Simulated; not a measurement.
# SnSe₂: simulated valence spectra at two photon energies

SnSe₂ in the trigonal space group P3̄m1, a = 3.811 Å and c = 6.136 Å. Calculated with the PBE functional (a plane-wave cutoff of 420 eV and 12 × 12 × 6 k-points); the density of states was taken on 12 × 12 × 8 k-points. Each shell's density of states is weighted with its atomic cross section and its angular factor (unpolarised light, analyser at 90°) and broadened (Gaussian of 0.45 eV, Lorentzian of 0.2 eV).

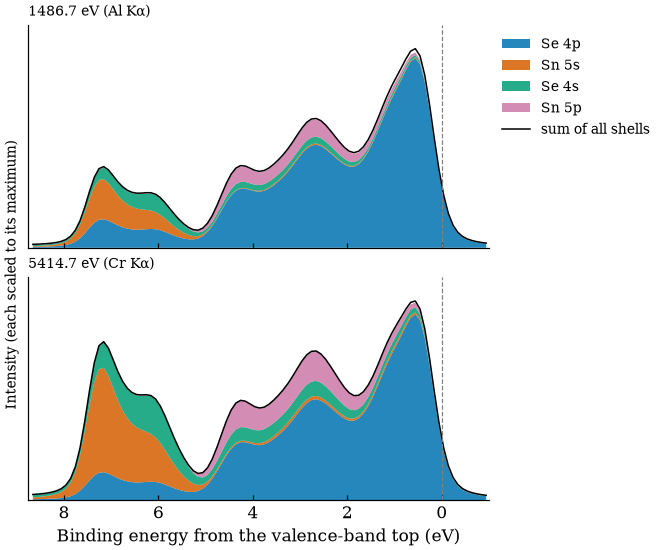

At 1486.7 eV the plotted intensity is mostly Se 4p (75 %). At 5414.7 eV the plotted intensity is a mix of Se 4p (59 %), Sn 5s (17 %) and Se 4s (13 %). The share of Sn 5s grows the most on going to the higher photon energy. Between 1486.7 and 5414.7 eV the cross section per electron falls by a factor of 28 for Se 4p and of 11 for Sn 5s. Other strong lines lie outside the plot: Se 4s at 12.0 eV and Sn 4d at 21.3 eV. Measured levels of such inner shells lie deeper. Spin–orbit coupling, left out here, splits the Sn 4d line.

The levels are Kohn–Sham ones, so measured peaks can lie elsewhere, and satellites and background are missing. Spin–orbit coupling is left out; with Se and Sn it would split and shift some states.

The run (SCF, fields at the nuclei and DOS, PBE, SnSe2, 3 atoms, k-mesh 12×12×6, cutoff 420 eV, dense mesh 12×12×8) took 2.8 s on 8 threads of AMD EPYC 9B14 (Zen 4), shared host.
